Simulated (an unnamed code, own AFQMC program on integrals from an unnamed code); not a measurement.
# The platinum atom (singlet): quantum Monte Carlo beside coupled cluster, def2-SVP, part 2 of 3

unnamed code, Gaussian basis, and an in-house AFQMC program on its integrals; all values are calculated; def2-SVP, frozen cores. The steps go on from the part before.

### 14 Phaseless AFQMC, single-determinant trial on RHF

It reads the integrals that the CCSD(T) run on this determinant wrote.

Launch:

```console
> afqmc ham --method phaseless --trial hf --walkers 4000 --populations 20 --least-time 40 --time-step 0.005 --steps-per-block 20 --equilibration-blocks 160 --max-blocks 4000 --target-error 0.0009500000000000001 --factor-cut 1e-05 --seed 6930 --taylor-order 6
```

What it wrote:

```text
orbitals 28  electrons 5 5  factors 205 of 205
reference energy -118.35704536 Eh
CCSD correlation -0.21455519 Eh in 9 cycles, weight of the determinant in the CISD state 0.9245
energy of the start -118.357045 Eh
 block  time / (1/Eh)  mean weight  energy / Eh
     1     0.100  1.0013  -118.419599
     2     0.200  1.0016  -118.461909
     3     0.300  1.0017  -118.494391
     4     0.400  1.0014  -118.513640
     5     0.500  1.0012  -118.527957
     6     0.600  1.0008  -118.539627
     7     0.700  1.0010  -118.544998
     8     0.800  1.0005  -118.548623
     9     0.900  1.0005  -118.551612
    10     1.000  1.0004  -118.555657
    17     1.700  1.0001  -118.570996
    25     2.500  1.0001  -118.576740
    33     3.300  1.0001  -118.579208
    41     4.100  0.9998  -118.584917
    49     4.900  1.0000  -118.585030
    57     5.700  0.9998  -118.581828
    65     6.500  1.0001  -118.580188
    73     7.300  1.0000  -118.578906
    81     8.100  0.9996  -118.581254
    89     8.900  0.9998  -118.581663
    97     9.700  1.0000  -118.580248
   105    10.500  1.0001  -118.580047
   113    11.300  1.0002  -118.587068
   121    12.100  1.0001  -118.587578
   129    12.900  0.9996  -118.586014
   137    13.700  1.0004  -118.592131
   145    14.500  1.0000  -118.579682
   153    15.300  0.9999  -118.583245
   161    16.100  0.9998  -118.585135
   169    16.900  1.0005  -118.595184
   177    17.700  0.9998  -118.591850
   185    18.500  1.0003  -118.588037
   193    19.300  1.0003  -118.597155
   201    20.100  1.0001  -118.597930
   209    20.900  0.9999  -118.588022
   217    21.700  1.0001  -118.592872
   225    22.500  1.0000  -118.600045
   233    23.300  1.0003  -118.599329
   241    24.100  1.0000  -118.592990
   249    24.900  1.0001  -118.595355
   257    25.700  1.0005  -118.597141
   265    26.500  0.9995  -118.593397
   273    27.300  1.0001  -118.593243
   281    28.100  1.0001  -118.593746
   289    28.900  0.9998  -118.593843
   297    29.700  1.0002  -118.595321
   305    30.500  0.9998  -118.598330
   313    31.300  0.9998  -118.587251
   321    32.100  1.0001  -118.588169
   329    32.900  1.0002  -118.591561
   337    33.700  1.0001  -118.600057
   345    34.500  1.0000  -118.591176
error from the spread of 20 populations
energy -118.593441 +/- 0.000885 Eh
```

Hardware: 1 × NVIDIA H100 80GB HBM3 with 2 threads of AMD EPYC 7R13 (Zen 3), shared host.

Energy -3227.0919 ± 0.0241 eV. Caveats: constraint bias not in the error.

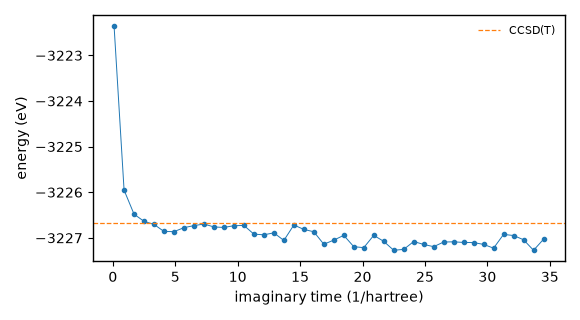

Block energies along the walk.

### 15 Free-projection AFQMC, CISD trial on RHF

It reads the integrals that the CCSD(T) run on this determinant wrote.

Launch:

```console
> afqmc ham --method free --trial cisd --walkers 4000 --time-step 0.03 --max-blocks 4000 --target-error 0.00038 --factor-cut 1e-05 --seed 9510 --times 0,0.21,0.42,0.81,1.2,1.8,2.4,3 --taylor-order 8
```

What it wrote:

```text
orbitals 28  electrons 5 5  factors 205 of 205
reference energy -118.35704536 Eh
CCSD correlation -0.21455519 Eh in 9 cycles, weight of the determinant in the CISD state 0.9245
repeat  energy at the last time / Eh  error
    10  -118.578025  0.000131
    20  -118.578125  0.000075
    30  -118.578159  0.000064
time / (1/Eh)  energy / Eh  error  mean overlap
  0.00  -118.571622  0.000052  1.0818
  0.21  -118.574413  0.000050  1.0804
  0.42  -118.575808  0.000042  1.0815
  0.81  -118.576943  0.000041  1.0840
  1.20  -118.577523  0.000064  1.0862
  1.80  -118.577907  0.000057  1.0904
  2.40  -118.578066  0.000068  1.0940
  3.00  -118.578158  0.000061  1.0981
energy -118.578158 +/- 0.000061 Eh
```

Hardware: 1 × NVIDIA H100 80GB HBM3 with 2 threads of AMD EPYC 7R13 (Zen 3), shared host.

Energy -3226.6761 ± 0.0017 eV. The run doesn't count as converged. Caveats: remainder of the start not in the error; start not forgotten.

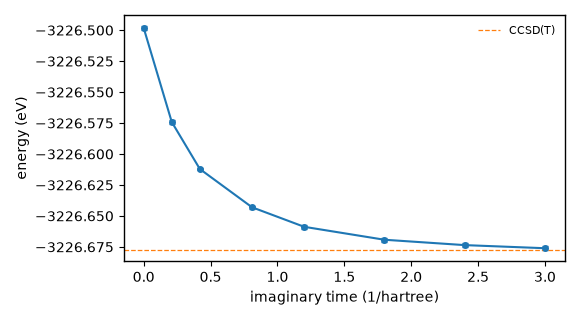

Energy against projection time, with error bars.

### 16 Phaseless AFQMC, CISD trial on RHF (settings varied)

It reads the integrals that the CCSD(T) run on this determinant wrote.

Launch:

```console
> afqmc ham --method phaseless --trial cisd --walkers 20 --populations 1 --least-time 40 --time-step 0.005 --steps-per-block 5 --equilibration-blocks 400 --max-blocks 800 --target-error 0.00076 --factor-cut 1e-05 --seed 3064 --taylor-order 4
```

What it wrote:

```text
orbitals 28  electrons 5 5  factors 205 of 205
reference energy -118.35704536 Eh
CCSD correlation -0.21455519 Eh in 9 cycles, weight of the determinant in the CISD state 0.9245
energy of the start -118.571584 Eh
 block  time / (1/Eh)  mean weight  energy / Eh
     1     0.025  0.9999  -118.570646
     2     0.050  1.0021  -118.570095
     3     0.075  0.9996  -118.569847
     4     0.100  0.9998  -118.569424
     5     0.125  0.9997  -118.569142
     6     0.150  1.0005  -118.568977
     7     0.175  0.9976  -118.568983
     8     0.200  1.0004  -118.569221
     9     0.225  0.9972  -118.569443
    10     0.250  1.0016  -118.569325
    31     0.775  1.0034  -118.573784
    61     1.525  1.0010  -118.577034
    91     2.275  1.0004  -118.576498
   121     3.025  1.0018  -118.577913
   151     3.775  1.0021  -118.578381
   181     4.525  0.9981  -118.577637
   211     5.275  1.0010  -118.577257
   241     6.025  1.0002  -118.572959
   271     6.775  0.9998  -118.577677
   301     7.525  0.9981  -118.584992
   331     8.275  1.0015  -118.585170
   361     9.025  0.9979  -118.567785
   391     9.775  1.0013  -118.574874
   421    10.525  0.9950  -118.593036
   451    11.275  1.0021  -118.584506
   481    12.025  1.0021  -118.571337
   511    12.775  1.0034  -118.574831
   541    13.525  0.9998  -118.576341
   571    14.275  1.0047  -118.583827
   601    15.025  1.0001  -118.589972
   631    15.775  0.9996  -118.574377
   661    16.525  1.0024  -118.569725
   691    17.275  0.9989  -118.574505
   721    18.025  1.0023  -118.574464
   751    18.775  1.0026  -118.584260
   781    19.525  0.9976  -118.563489
   811    20.275  1.0033  -118.576742
   841    21.025  1.0046  -118.572141
   871    21.775  0.9991  -118.594715
   901    22.525  1.0013  -118.604511
   931    23.275  0.9952  -118.576578
   961    24.025  0.9992  -118.569109
   991    24.775  1.0015  -118.577215
  1021    25.525  1.0053  -118.568679
  1051    26.275  1.0006  -118.563023
  1081    27.025  1.0023  -118.573367
  1111    27.775  0.9882  -118.612200
  1141    28.525  1.0006  -118.586209
  1171    29.275  0.9995  -118.573162
blocks merged  error / Eh  count
     1  0.000427  800
     2  0.000533  400
     4  0.000696  200
     8  0.000899  100
    16  0.001118  50
    32  0.001323  25
    64  0.001670  12
energy -118.579423 +/- 0.001323 Eh
```

Energy -3226.7105 ± 0.0360 eV. The run doesn't count as converged. Caveats: constraint bias not in the error; error not settled; error above the target. The error still grows with block length (0.0304 to 0.0454 eV), so the bar may be too small.

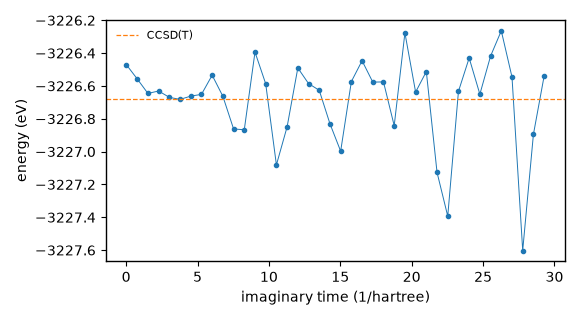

Block energies along the walk.

### 17 Phaseless AFQMC, single-determinant trial on RHF (settings varied)

It reads the integrals that the CCSD(T) run on this determinant wrote.

Launch:

```console
> afqmc ham --method phaseless --trial hf --walkers 40 --populations 1 --least-time 40 --time-step 0.005 --steps-per-block 10 --equilibration-blocks 0 --max-blocks 30 --target-error 0.00076 --factor-cut 1e-05 --seed 2967 --taylor-order 4
```

What it wrote:

```text
orbitals 28  electrons 5 5  factors 205 of 205
reference energy -118.35704536 Eh
CCSD correlation -0.21455519 Eh in 9 cycles, weight of the determinant in the CISD state 0.9245
energy of the start -118.357045 Eh
 block  time / (1/Eh)  mean weight  energy / Eh
     1     0.050  0.9968  -118.393611
     2     0.100  1.0036  -118.413878
     3     0.150  1.0042  -118.437522
     4     0.200  1.0029  -118.460356
     5     0.250  1.0012  -118.493813
     6     0.300  1.0014  -118.510822
     7     0.350  1.0030  -118.527387
     8     0.400  1.0012  -118.508122
     9     0.450  1.0002  -118.514205
    10     0.500  1.0008  -118.518694
    11     0.550  1.0025  -118.527660
    12     0.600  0.9989  -118.508242
    13     0.650  0.9994  -118.538253
    14     0.700  1.0048  -118.557365
    15     0.750  1.0002  -118.546232
    16     0.800  1.0011  -118.533322
    17     0.850  1.0027  -118.533091
    18     0.900  1.0022  -118.559583
    19     0.950  0.9972  -118.536293
    20     1.000  1.0012  -118.546059
    21     1.050  1.0005  -118.546305
    22     1.100  0.9982  -118.554249
    23     1.150  0.9990  -118.554013
    24     1.200  1.0037  -118.538598
    25     1.250  0.9979  -118.549269
    26     1.300  1.0003  -118.551600
    27     1.350  0.9978  -118.553279
    28     1.400  1.0011  -118.543840
    29     1.450  0.9971  -118.535467
    30     1.500  1.0023  -118.528427
blocks merged  error / Eh  count
     1  0.007676  30
     2  0.010843  15
energy -118.520640 +/- 0.007676 Eh
```

Energy -3225.1109 ± 0.2089 eV. The run doesn't count as converged. Caveats: constraint bias not in the error; error not settled; halves of the run differ; error above the target.

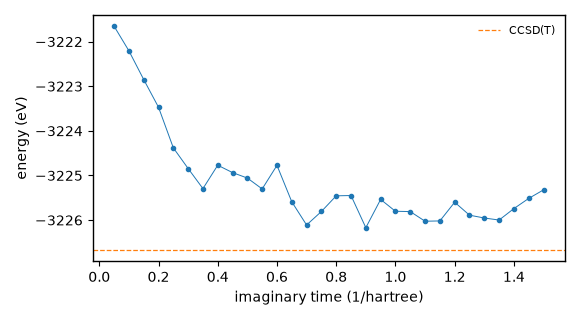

Block energies along the walk.

### 18 UHF

in.yaml reads:

```yaml
crystal:
  periodic: [false, false, false]
  atoms:
    - {symbol: Pt, position_ang: [0.000000, 0.000000, 0.000000]}
basis:
  gaussian: {orbitals: def2-SVP}
magnetization: {spin_polarized: true, initial_magnetization: 0}
hamiltonian: {xc: hf}
output: {orbitals: {seedname: orbitals}}
```

Launch:

```console
> dft run in.yaml --threads 1 --pin off --events-out ev --progress --plain --max-ram 24576MiB --backend cuda --devices 0, --max-vram 18GiB
```

What it wrote, cut to the lines that bear on the results:

```text
Functional definition: HF
  name "HF"
  cite "Fock, Z. Phys. 61, 126 (1930) doi:10.1007/BF01340294"
  parent pbe
[...]
205 factors; integrals over basis functions are off by at most 2.7e-4 eV
[...]
mean field -3221.35148011 eV, -118.3824833837 hartree, gradient 6.0e-6 eV, S^2 1.011060; 6 other end points of the search recorded, 0 dependent functions left out
reference -3221.35148011 eV, -118.3824833837 hartree; 9, 9 occupied and 23, 23 virtual orbitals, 205 factors
Total energy: -3221.35148011 eV, -118.3824833837 hartree
```

Run time: 9.5 s. Hardware: 1 × NVIDIA H100 80GB HBM3 with 1 thread of AMD EPYC 7R13 (Zen 3), shared host; peak host memory 1.6 GiB.

From the report: ⟨S²⟩ of the determinant 1.011 (pure singlet: 0.00). The determinant is far from a pure spin state, so its energy mixes those of several spin states (harmless only where they are near-degenerate, as at dissociation).

### 19 CCSD(T) on UHF

Edit in.yaml of step 18 so:

```diff
@@ -7,3 +7,2 @@
 magnetization: {spin_polarized: true, initial_magnetization: 0}
-hamiltonian: {xc: hf}
-output: {orbitals: {seedname: orbitals}}
+correlation: {method: ccsd_t, electrons: outside_noble_gas, hamiltonian_folder: ham}
```

The command is unchanged.

What it wrote, cut to the lines that bear on the results:

```text
Functional definition: HF
  name "HF"
  cite "Fock, Z. Phys. 61, 126 (1930) doi:10.1007/BF01340294"
  parent pbe
[...]
205 factors; integrals over basis functions are off by at most 2.7e-4 eV
[...]
mean field -3221.35148011 eV, -118.3824833837 hartree, gradient 8.2e-6 eV, S^2 1.011060; 24 other end points of the search recorded, 0 dependent functions left out
determinant -3221.35148011 eV, -118.3824833837 hartree, with singles and doubles -3226.80995858 eV, -118.5830787673 hartree
[...]
reference -3221.31774040 eV, -118.3812434723 hartree; 5, 5 occupied and 23, 23 virtual orbitals, 205 factors
second order -5.50891046 eV of doubles, -0.00000000 eV of singles
cycle   1  -5.49048414 eV  change   -9.3e-7 eV  update   4.2e-6
perturbative correction -0.14856476 eV, -0.0054596542 hartree
WARN: the results are in doubt because among natural orbitals full CI differs from the method by +0.395 eV
Total energy: -3226.95678930 eV, -118.5884746970 hartree
In doubt: among natural orbitals full CI differs from the method by +0.395 eV
```

Run time: 19 s. Hardware: 1 × NVIDIA H100 80GB HBM3 with 1 thread of AMD EPYC 7R13 (Zen 3), shared host; peak host memory 1.6 GiB.

From the report: ⟨S²⟩ of the determinant 1.006 (pure singlet: 0.00); correlation -5.6390 eV; T1 0.028; largest double amplitude 0.10. The determinant is far from a pure spin state, so its energy mixes those of several spin states (harmless only where they are near-degenerate, as at dissociation). Mind the lines of doubt at the end of the log.

This run also writes the integrals to the folder ham.

### 20 CCSDT(Q) on UHF

in.yaml reads:

```yaml
crystal:
  periodic: [false, false, false]
  atoms:
    - {symbol: Pt, position_ang: [0.000000, 0.000000, 0.000000]}
basis:
  gaussian: {orbitals: def2-SVP}
magnetization: {spin_polarized: true, initial_magnetization: 0}
correlation: {method: ccsdt_q, electrons: outside_noble_gas}
```

Same command.

What it wrote, cut to the lines that bear on the results:

```text
Functional definition: HF
  name "HF"
  cite "Fock, Z. Phys. 61, 126 (1930) doi:10.1007/BF01340294"
  parent pbe
[...]
309 factors; integrals over basis functions are off by at most 1.2e-7 eV
[...]
mean field -3221.35148269 eV, -118.3824834783 hartree, gradient 3.0e-6 eV, S^2 1.011060; 23 other end points of the search recorded, 0 dependent functions left out
determinant -3221.35148269 eV, -118.3824834783 hartree, with singles and doubles -3226.81014980 eV, -118.5830857945 hartree
[...]
second order -5.50915980 eV of doubles, -0.00000000 eV of singles
cycle   1  -5.32208349 eV  change    1.9e-1 eV  update   6.6e-2
[...]
cycle  41  -5.71145253 eV  change    8.9e-7 eV  update   2.0e-7
perturbative correction -0.01818662 eV, -0.0006683461 hartree
WARN: the results are in doubt because among natural orbitals full CI differs from the method by +0.406 eV
Total energy: -3227.04738195 eV, -118.5918039154 hartree
In doubt: among natural orbitals full CI differs from the method by +0.406 eV
```

It took 19 s on 1 × NVIDIA H100 80GB HBM3 with 1 thread of AMD EPYC 7R13 (Zen 3), shared host; peak host memory 1.6 GiB.

From the report: ⟨S²⟩ of the determinant 1.006 (pure singlet: 0.00); correlation -5.7296 eV; T1 0.019; largest double amplitude 0.40. The determinant is far from a pure spin state, so its energy mixes those of several spin states (harmless only where they are near-degenerate, as at dissociation). The program marks this result as in doubt; its last lines say why.

### 21 CCSDTQ on UHF

Edit in.yaml of step 20 so:

```diff
@@ -7,2 +7,2 @@
 magnetization: {spin_polarized: true, initial_magnetization: 0}
-correlation: {method: ccsdt_q, electrons: outside_noble_gas}
+correlation: {method: ccsdtq, electrons: outside_noble_gas}
```

Same command.

What it wrote, cut to the lines that bear on the results:

```text
Functional definition: HF
  name "HF"
  cite "Fock, Z. Phys. 61, 126 (1930) doi:10.1007/BF01340294"
  parent pbe
[...]
309 factors; integrals over basis functions are off by at most 1.2e-7 eV
[...]
mean field -3221.35148269 eV, -118.3824834783 hartree, gradient 3.0e-6 eV, S^2 1.011060; 23 other end points of the search recorded, 0 dependent functions left out
determinant -3221.35148269 eV, -118.3824834783 hartree, with singles and doubles -3226.81014980 eV, -118.5830857945 hartree
[...]
reference -3221.31774279 eV, -118.3812435601 hartree; 5, 5 occupied and 23, 23 virtual orbitals, 309 factors
second order -5.50915980 eV of doubles, -0.00000000 eV of singles
cycle   1  -5.32208349 eV  change    1.9e-1 eV  update   6.6e-2
[...]
cycle  12  -5.73316341 eV  change   -4.7e-8 eV  update   9.9e-8
WARN: the results are in doubt because among natural orbitals full CI differs from the method by +0.413 eV
Total energy: -3227.05090621 eV, -118.5919334295 hartree
In doubt: among natural orbitals full CI differs from the method by +0.413 eV
```

Run time: 81 s. Hardware: 1 × NVIDIA H100 80GB HBM3 with 1 thread of AMD EPYC 7R13 (Zen 3), shared host; peak host memory 1.6 GiB.

From the report: ⟨S²⟩ of the determinant 1.006 (pure singlet: 0.00); correlation -5.7332 eV; T1 0.020; largest double amplitude 0.50. The determinant is far from a pure spin state, so its energy mixes those of several spin states (harmless only where they are near-degenerate, as at dissociation). The program marks this result as in doubt; its last lines say why.

### 22 Phaseless AFQMC, CISD trial on UHF

It reads the integrals that the CCSD(T) run on this determinant wrote.

Launch:

```console
> afqmc ham --method phaseless --trial cisd --walkers 4000 --populations 20 --least-time 60 --time-step 0.005 --steps-per-block 50 --equilibration-blocks 40 --max-blocks 4000 --target-error 0.00019 --factor-cut 1e-05 --start spin_pure --seed 443 --release-times 0.24,0.6,1.2,2,3,4.2 --release-step 0.04 --release-every 3 --taylor-order 6
```

What it wrote:

```text
orbitals 28  electrons 5 5  factors 205 of 205
reference energy -118.38124347 Eh
CCSD correlation -0.20177172 Eh in 21 cycles, weight of the determinant in the CISD state 0.9031
energy of the start -118.607174 Eh
 block  time / (1/Eh)  mean weight  energy / Eh
     1     0.250  0.9995  -118.585038
     2     0.500  0.9997  -118.579567
     3     0.750  1.0000  -118.578314
     4     1.000  0.9999  -118.577888
     5     1.250  0.9997  -118.578255
     6     1.500  1.0001  -118.578432
     7     1.750  0.9998  -118.578960
     8     2.000  1.0001  -118.578984
     9     2.250  0.9998  -118.579554
    10     2.500  1.0000  -118.579563
    13     3.250  0.9999  -118.579999
    17     4.250  1.0000  -118.581257
    21     5.250  0.9999  -118.581428
    25     6.250  1.0000  -118.582116
    29     7.250  1.0002  -118.581804
    33     8.250  0.9994  -118.581453
    37     9.250  1.0003  -118.583041
    41    10.250  1.0000  -118.582184
    45    11.250  0.9997  -118.581335
    49    12.250  0.9998  -118.582812
    53    13.250  1.0001  -118.582877
    57    14.250  1.0000  -118.584422
    61    15.250  1.0003  -118.584096
    65    16.250  1.0000  -118.583777
    69    17.250  1.0000  -118.583200
    73    18.250  1.0002  -118.582963
    77    19.250  1.0008  -118.584269
    81    20.250  1.0001  -118.583376
    85    21.250  0.9998  -118.583908
    89    22.250  1.0001  -118.582633
    93    23.250  1.0004  -118.583360
    97    24.250  0.9998  -118.583230
   101    25.250  0.9996  -118.583847
   105    26.250  1.0003  -118.584565
   109    27.250  0.9996  -118.584637
   113    28.250  0.9996  -118.583559
   117    29.250  0.9999  -118.583199
   121    30.250  1.0002  -118.584634
   125    31.250  0.9995  -118.584233
   129    32.250  1.0006  -118.582880
   133    33.250  1.0001  -118.583864
   137    34.250  1.0005  -118.583323
   141    35.250  0.9999  -118.584477
   145    36.250  1.0001  -118.584280
   149    37.250  0.9999  -118.582718
   153    38.250  1.0001  -118.583839
   157    39.250  0.9992  -118.587691
   161    40.250  1.0001  -118.584166
   165    41.250  0.9993  -118.584196
   169    42.250  1.0002  -118.585036
   173    43.250  0.9996  -118.582971
   177    44.250  0.9998  -118.584237
   181    45.250  1.0001  -118.584472
   185    46.250  1.0002  -118.584908
   189    47.250  0.9999  -118.585301
error from the spread of 20 populations
released: time / (1/Eh)  energy / Eh  error  mean overlap
  0.24  -118.583711  0.000189  0.9993
  0.60  -118.583930  0.000150  0.9982
  1.20  -118.584299  0.000149  0.9944
  2.00  -118.584673  0.000157  0.9923
  3.00  -118.584559  0.000280  0.9879
  4.20  -118.584761  0.000359  0.9851
energy -118.583729 +/- 0.000150 Eh
```

Energy -3226.8277 ± 0.0041 eV. Caveats: constraint bias not in the error; large difference.

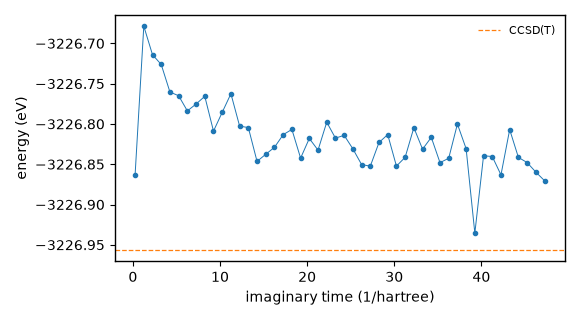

Block energies along the walk.

(Continued in part 3 of 3.)
